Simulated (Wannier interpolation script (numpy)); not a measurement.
# Spin Hall conductivity of Ta by two programs

Ta (space group Im3̄m, No. 229); a = 3.303 Å. The same cell went through two programs with PBE and spin–orbit coupling: the unnamed code with PAW potentials and a cutoff of 420 eV, Quantum ESPRESSO with norm-conserving potentials and 667 eV; the first has Fermi–Dirac smearing of 0.05 eV, the second Gaussian smearing of 0.14 eV. Both sets of Wannier functions (6 × 6 × 6 k-points) were summed by one script, so the plot compares the states and their Wannier functions, not the sum. σ^z_xy is the flow along x of spin along z, driven by a field along y. Values are in (ħ/e) S/cm and double in the other common unit, ħ/2e.

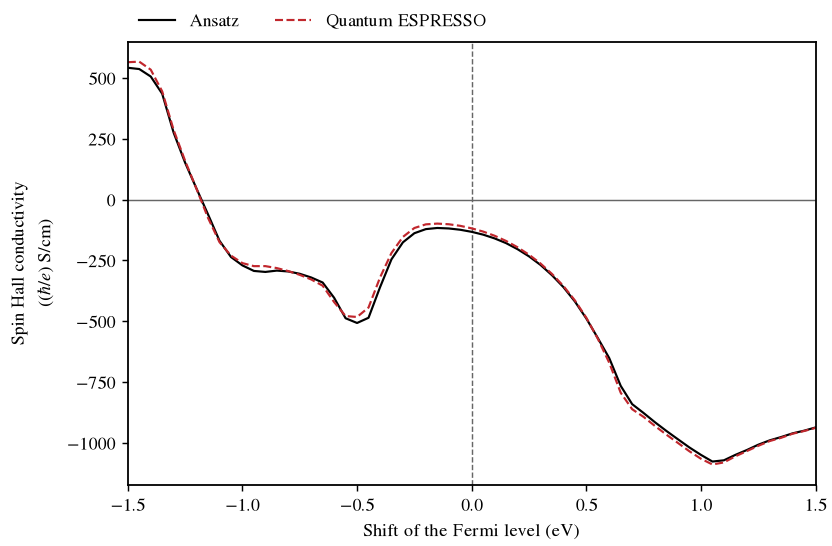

At the Fermi level the spin Hall conductivity σ^z_xy is −133 with the unnamed code and −118 (ħ/e) S/cm with Quantum ESPRESSO. Over the range shown the curves lie at most 42 (ħ/e) S/cm apart, at −0.45 eV, or 4 % of the largest value. What impurities add to the effect isn't part of this sum.

Values given without a source come from calculations.

Measured cost of this study's runs, whether or not they are used above (PBE, spin-orbit, Ta, 1 atom), on shared hosts:

| program | run | k-mesh | cutoff | hardware | wall time |
| --- | --- | --- | --- | --- | --- |
| Wannier interpolation script | sums over meshes up to 132×132×132 | 6×6×6 | 420 eV | 2 threads of Intel Xeon 6975P-C (Granite Rapids) | 48 s |
| Quantum ESPRESSO's pw.x | SCF | 9×9×9 | 666.7 eV | 2 MPI ranks of Intel Xeon 6975P-C (Granite Rapids) | 9.7 s |
| Quantum ESPRESSO's pw.x | states at fixed density | 6×6×6 | 666.7 eV | 2 MPI ranks of Intel Xeon 6975P-C (Granite Rapids) | 42 s |
| Wannier interpolation script | sums over meshes up to 132×132×132 | 6×6×6 | 666.7 eV | 2 threads of Intel Xeon 6975P-C (Granite Rapids) | 43 s |

Each time is that of one step. Some steps read the files of earlier runs, which need not all be listed here.
